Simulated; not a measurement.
**C12H10: single points with varied inputs**

How do the results and run time of C12H10 respond when the settings are drawn wide?

The runs use an electronic-structure code, Gaussian basis; the settings change from run to run.

**1. The relaxed structure**

An earlier PBE0-D4 in a triple-zeta def2 set relaxation fixed the geometry.

SMILES `c1ccc(-c2ccccc2)cc1`, 22 atoms, charge 0, spin multiplicity 1.

Atoms are counted from 1 here; the program's logs count them from 0.

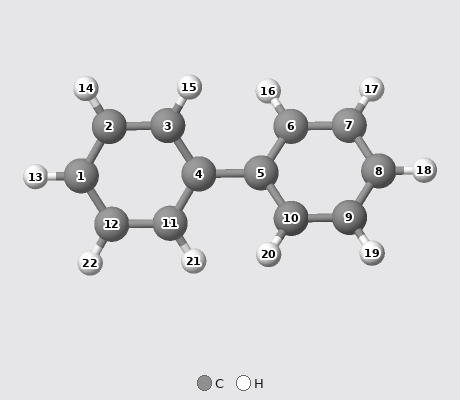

The geometry (carbon grey, hydrogen white); atoms are numbered from 1 in the order of the file.

Coordinates:

```csv
atom,x (Å),y (Å),z (Å)
C1,1.95754,-1.83624,-2.29779
C2,1.34665,-2.47903,-1.23129
C3,0.57779,-1.75986,-0.33137
C4,0.40403,-0.38378,-0.47788
C5,-0.41401,0.38106,0.48048
C6,-1.58701,-0.15745,1.00903
C7,-2.35627,0.56086,1.90928
C8,-1.96744,1.83350,2.30046
C9,-0.80286,2.38082,1.78277
C10,-0.03486,1.66181,0.88201
C11,1.02416,0.25006,-1.55444
C12,1.79263,-0.46811,-2.45547
H13,2.55907,-2.39859,-3.00251
H14,1.47634,-3.54659,-1.09387
H15,0.12436,-2.26602,0.51341
H16,-1.91130,-1.14145,0.68963
H17,-3.26944,0.12738,2.30120
H18,-2.56895,2.39586,3.00520
H19,-0.48532,3.37126,2.08870
H20,0.88690,2.08717,0.50138
H21,0.88012,1.31484,-1.69920
H22,2.25858,0.04252,-3.29065
```

**2. B3LYP/pcseg-2**

Set apart from the defaults: multiplicity 3, restricted open-shell orbitals, the search for lower states set to full.

The input, in.yaml:

```yaml
crystal:
  periodic: [false, false, false]
  atoms:
    - {symbol: C, position_ang: [1.957544, -1.836242, -2.297785]}
    - {symbol: C, position_ang: [1.346649, -2.479033, -1.231288]}
    - {symbol: C, position_ang: [0.577791, -1.759863, -0.331365]}
    - {symbol: C, position_ang: [0.404027, -0.383779, -0.477882]}
    - {symbol: C, position_ang: [-0.414012, 0.381061, 0.480484]}
    - {symbol: C, position_ang: [-1.587011, -0.157453, 1.009030]}
    - {symbol: C, position_ang: [-2.356269, 0.560861, 1.909275]}
    - {symbol: C, position_ang: [-1.967442, 1.833503, 2.300462]}
    - {symbol: C, position_ang: [-0.802863, 2.380824, 1.782774]}
    - {symbol: C, position_ang: [-0.034860, 1.661808, 0.882010]}
    - {symbol: C, position_ang: [1.024163, 0.250064, -1.554442]}
    - {symbol: C, position_ang: [1.792630, -0.468114, -2.455467]}
    - {symbol: H, position_ang: [2.559067, -2.398595, -3.002507]}
    - {symbol: H, position_ang: [1.476336, -3.546595, -1.093866]}
    - {symbol: H, position_ang: [0.124364, -2.266021, 0.513414]}
    - {symbol: H, position_ang: [-1.911302, -1.141454, 0.689629]}
    - {symbol: H, position_ang: [-3.269444, 0.127383, 2.301200]}
    - {symbol: H, position_ang: [-2.568946, 2.395858, 3.005197]}
    - {symbol: H, position_ang: [-0.485322, 3.371264, 2.088696]}
    - {symbol: H, position_ang: [0.886896, 2.087167, 0.501383]}
    - {symbol: H, position_ang: [0.880123, 1.314836, -1.699200]}
    - {symbol: H, position_ang: [2.258584, 0.042522, -3.290651]}
basis:
  gaussian: {orbitals: pcseg-2}
magnetization: {spin_polarized: false, initial_magnetization: 2}
hamiltonian: {xc: {name: B3LYP}}
scf: {lower_state_search: full}
```

The run is started by

```console
$ dft run in.yaml --threads 4 --pin off --events-out ev --progress --plain --max-ram 66560MiB --backend cuda --devices 0, --max-vram 37GiB
```

Log (excerpt; [...] marks lines left out):

```text
Functional definition: B3LYP
  name "B3LYP"
  cite "Stephens, Devlin, Chabalowski & Frisch, J. Phys. Chem. 98, 11623 (1994) doi:10.1021/j100096a001"
  cite "Becke, Phys. Rev. A 38, 3098 (1988) doi:10.1103/PhysRevA.38.3098"
  cite "Lee, Yang & Parr, Phys. Rev. B 37, 785 (1988) doi:10.1103/PhysRevB.37.785"
  cite "Vosko, Wilk & Nusair, Can. J. Phys. 58, 1200 (1980) doi:10.1139/p80-159"
[...]
2440 factors; their error is unknown
[...]
mean field -12607.99263141 eV, -463.3351832001 hartree, gradient 1.2e-5 eV, S^2 2.000000; 12 other end points of the search recorded, 0 dependent functions left out
reference -12607.99303244 eV, -463.3351979374 hartree; 42, 40 occupied and 458, 460 virtual orbitals, 2440 factors
Total energy: -12607.99303244 eV, -463.3351979374 hartree
```

Wall time 45 s (1 × H100 (card shared with other runs) with 4 threads of AMD EPYC 7R13, shared host).

**3. B97M-V/cc-pVTZ-DK**

in.yaml: that of step 2 with these lines changed.

```diff
@@ -26,5 +26,4 @@
 basis:
-  gaussian: {orbitals: pcseg-2}
-magnetization: {spin_polarized: false, initial_magnetization: 2}
-hamiltonian: {xc: {name: B3LYP}}
-scf: {lower_state_search: full}
+  gaussian: {orbitals: cc-pVTZ-DK}
+hamiltonian: {xc: {name: B97M-V}}
+output: {forces: true}
```

The command is unchanged.

Log (excerpt; [...] marks lines left out):

```text
Functional definition: B97M-V
  name "B97M-V"
  cite "Mardirossian & Head-Gordon, J. Chem. Phys. 142, 074111 (2015) doi:10.1063/1.4907719"
  cite "Becke, J. Chem. Phys. 107, 8554 (1997) doi:10.1063/1.475007"
  cite "Vydrov & Van Voorhis, J. Chem. Phys. 133, 244103 (2010) doi:10.1063/1.3521275"
  # Of w^i u^j: cxij and so on, Table III.
[...]
  gx(w, u) = cx00 + cx01*u + cx02*u^2 + (cx10 + cx11*u)*w
  gss(w, u) = css00 + css02*u^2 + css10*w + (css32*w^3 + css42*w^4)*u^2
  gos(w, u) = cos00 + cos01*u + cos03*u^3 + cos10*w + cos32*w^3*u^2
[...]
      + integral(e_c_pw_mod_opposite_spin*gos(b97_w_opposite, b97_u_opposite)) + vv10(b, c)
2580 factors; their error is unknown
[...]
mean field -12617.13762101 eV, -463.6712553692 hartree, gradient 5.9e-5 eV, S^2 0.000000; 0 other end points of the search recorded, 0 dependent functions left out
[...]
Atom 12 at     2.559067    -2.398595    -3.002507 Å, force    -0.129364     0.120721     0.151728 eV/Å
Atom 13 at     1.476336    -3.546595    -1.093866 Å, force    -0.025691     0.227318    -0.030091 eV/Å
Atom 14 at     0.124364    -2.266021     0.513414 Å, force     0.091716     0.106351    -0.168132 eV/Å
Atom 15 at    -1.911302    -1.141454     0.689629 Å, force     0.067670     0.199348     0.060413 eV/Å
Atom 16 at    -3.269444     0.127383     2.301200 Å, force     0.193658     0.093676    -0.083582 eV/Å
Atom 17 at    -2.568946     2.395858     3.005197 Å, force     0.129381    -0.120784    -0.151620 eV/Å
Atom 18 at    -0.485322     3.371264     2.088696 Å, force    -0.068318    -0.211081    -0.063315 eV/Å
Atom 19 at     0.886896     2.087167     0.501383 Å, force    -0.184408    -0.090102     0.076521 eV/Å
Atom 20 at     0.880123     1.314836    -1.699200 Å, force     0.025017    -0.215383     0.031071 eV/Å
Atom 21 at     2.258584     0.042522    -3.290651 Å, force    -0.099493    -0.110129     0.176694 eV/Å
Dipole moment:     0.000003    -0.000001     0.000010 e Å
```

Wall time 8 s (1 × H100 (card shared with other runs) with 4 threads of AMD EPYC 7R13, shared host).

Largest force 0.233 eV/Å, dipole 0.00 D.

**4. wB97/def2-TZVPP**

This run has a grid of angular degree 47.

in.yaml: that of step 3 with these lines changed.

```diff
@@ -26,4 +26,3 @@
 basis:
-  gaussian: {orbitals: cc-pVTZ-DK}
-hamiltonian: {xc: {name: B97M-V}}
-output: {forces: true}
+  gaussian: {orbitals: def2-TZVPP, final_grid: {core_spheres: 20, valence_spheres: 16, degree: 47}}
+hamiltonian: {xc: {name: wB97}}
```

Launched as before.

Log (excerpt; [...] marks lines left out):

```text
Functional definition: wB97
  name "wB97"
  cite "Chai & Head-Gordon, J. Chem. Phys. 128, 084106 (2008) doi:10.1063/1.2834918"
  cite "Becke, J. Chem. Phys. 107, 8554 (1997) doi:10.1063/1.475007"
[...]
  # The coefficients of nought are those of the uniform gas.
[...]
      + integral(e_c_pw_opposite_spin*poly(b97_u_opposite, 1, cos1, cos2, cos3, cos4))
2750 factors; their error is unknown
812 factors; integrals over basis functions are off by at most 1.5e-5 eV
[...]
mean field -12608.78393913 eV, -463.3642632222 hartree, gradient 6.4e-5 eV, S^2 0.000000; 0 other end points of the search recorded, 0 dependent functions left out
reference -12608.78392458 eV, -463.3642626876 hartree; 41, 41 occupied and 471, 471 virtual orbitals, 2750 factors
Total energy: -12608.78392458 eV, -463.3642626876 hartree
```

Wall time 9.5 s (1 × H100 (card shared with other runs) with 4 threads of AMD EPYC 7R13, shared host).

**5. BHLYP/pcseg-2**

This run has D4 dispersion, the search for lower states set to off.

in.yaml: that of step 4 with these lines changed.

```diff
@@ -26,3 +26,5 @@
 basis:
-  gaussian: {orbitals: def2-TZVPP, final_grid: {core_spheres: 20, valence_spheres: 16, degree: 47}}
-hamiltonian: {xc: {name: wB97}}
+  gaussian: {orbitals: pcseg-2}
+hamiltonian: {xc: {name: BHLYP}, dispersion: d4}
+scf: {lower_state_search: off}
+output: {forces: true}
```

Launched as before.

Log (excerpt; [...] marks lines left out):

```text
Functional definition: BHLYP
  name "BHLYP"
  cite "Becke, J. Chem. Phys. 98, 1372 (1993) doi:10.1063/1.464304"
  cite "Becke, Phys. Rev. A 38, 3098 (1988) doi:10.1103/PhysRevA.38.3098"
  cite "Lee, Yang & Parr, Phys. Rev. B 37, 785 (1988) doi:10.1103/PhysRevB.37.785"
[...]
2752 factors; their error is unknown
[...]
mean field -12603.59272028 eV, -463.1734894485 hartree, gradient 5.2e-6 eV, S^2 0.000000; 0 other end points of the search recorded, 0 dependent functions left out
[...]
reference -12603.59298692 eV, -463.1734992471 hartree; 41, 41 occupied and 459, 459 virtual orbitals, 2752 factors
Total energy: -12604.43521648 eV, -463.2044506127 hartree
Atom 0 at     1.957544    -1.836242    -2.297785 Å, force     0.012374    -0.011232    -0.015005 eV/Å
Atom 1 at     1.346649    -2.479033    -1.231288 Å, force     0.006012    -0.026304     0.002723 eV/Å
[...]
Atom 14 at     0.124364    -2.266021     0.513414 Å, force     0.169038     0.170297    -0.312402 eV/Å
Atom 15 at    -1.911302    -1.141454     0.689629 Å, force     0.106302     0.357592     0.126353 eV/Å
Atom 16 at    -3.269444     0.127383     2.301200 Å, force     0.318690     0.152037    -0.135642 eV/Å
Atom 17 at    -2.568946     2.395858     3.005197 Å, force     0.209869    -0.196025    -0.245925 eV/Å
Atom 18 at    -0.485322     3.371264     2.088696 Å, force    -0.112397    -0.345150    -0.106106 eV/Å
Atom 19 at     0.886896     2.087167     0.501383 Å, force    -0.337966    -0.140883     0.145249 eV/Å
Atom 20 at     0.880123     1.314836    -1.699200 Å, force     0.062624    -0.386779     0.040673 eV/Å
Atom 21 at     2.258584     0.042522    -3.290651 Å, force    -0.161543    -0.179364     0.291172 eV/Å
Dipole moment:     0.000004    -0.000000     0.000012 e Å
Checks for a lower state left out: stability, starts, cluster_reference, orbital_swaps, neighbouring_geometries, increment
```

Run time: 6 s. Hardware: 1 × H100 (card shared with other runs) with 4 threads of AMD EPYC 7R13, shared host.

Largest force 0.394 eV/Å, dipole 0.00 D.

**6. B2GP-PLYP/6-31G**

Set apart from the defaults: charge -1, multiplicity 2, the search for lower states set to full.

in.yaml: that of step 5 with these lines changed.

```diff
@@ -26,5 +26,7 @@
 basis:
-  gaussian: {orbitals: pcseg-2}
-hamiltonian: {xc: {name: BHLYP}, dispersion: d4}
-scf: {lower_state_search: off}
+  gaussian: {orbitals: 6-31G}
+total_charge: -1
+magnetization: {spin_polarized: true, initial_magnetization: 1}
+hamiltonian: {xc: {name: B2GP-PLYP}}
+scf: {lower_state_search: full}
 output: {forces: true}
```

The run is started by

```console
$ dft run in.yaml --threads 4 --pin off --events-out ev --progress --plain --max-ram 66560MiB --backend cpu
```

Log (excerpt; [...] marks lines left out):

```text
Functional definition: B2GP-PLYP
  name "B2GP-PLYP"
  cite "Karton, Tarnopolsky, Lamère, Schatz & Martin, J. Phys. Chem. A 112, 12868 (2008) doi:10.1021/jp801805p"
  cite "Becke, Phys. Rev. A 38, 3098 (1988) doi:10.1103/PhysRevA.38.3098"
  cite "Lee, Yang & Parr, Phys. Rev. B 37, 785 (1988) doi:10.1103/PhysRevB.37.785"
[...]
1844 factors; integrals over basis functions are off by at most 2.1e-4 eV
[...]
mean field -12566.93760700 eV, -461.8264388811 hartree, gradient 5.9e-6 eV, S^2 0.827097; 6 other end points of the search recorded, 0 dependent functions left out
12 core orbitals not correlated: weight in the atoms' cores, before any rotation towards them, 1.000 or more for the frozen orbitals, at most 0.000 for the correlated occupied ones
reference -12566.93774331 eV, -461.8264438904 hartree; 30, 29 occupied and 86, 87 virtual orbitals, 1844 factors
[...]
Atom 12 at     2.559067    -2.398595    -3.002507 Å, force     0.076872    -0.072144    -0.089939 eV/Å
Atom 13 at     1.476336    -3.546595    -1.093866 Å, force     0.040209    -0.164487     0.041736 eV/Å
Atom 14 at     0.124364    -2.266021     0.513414 Å, force    -0.021768    -0.046591     0.101872 eV/Å
Atom 15 at    -1.911302    -1.141454     0.689629 Å, force    -0.048561    -0.087842    -0.054409 eV/Å
Atom 16 at    -3.269444     0.127383     2.301200 Å, force    -0.158283    -0.062573     0.037833 eV/Å
Atom 17 at    -2.568946     2.395858     3.005197 Å, force    -0.076859     0.072053     0.090071 eV/Å
Atom 18 at    -0.485322     3.371264     2.088696 Å, force     0.069190     0.145653     0.066479 eV/Å
Atom 19 at     0.886896     2.087167     0.501383 Å, force     0.108479     0.031922    -0.015663 eV/Å
Atom 20 at     0.880123     1.314836    -1.699200 Å, force    -0.038140     0.102751    -0.031937 eV/Å
Atom 21 at     2.258584     0.042522    -3.290651 Å, force     0.049056     0.081194    -0.146328 eV/Å
Dipole moment:     0.000003     0.000001    -0.000001 e Å
```

Wall time 26 s (4 threads of AMD EPYC 7R13, shared host).

Largest force 2.975 eV/Å, ⟨S²⟩ 0.827.

(Part 1 of 2 ends here.)
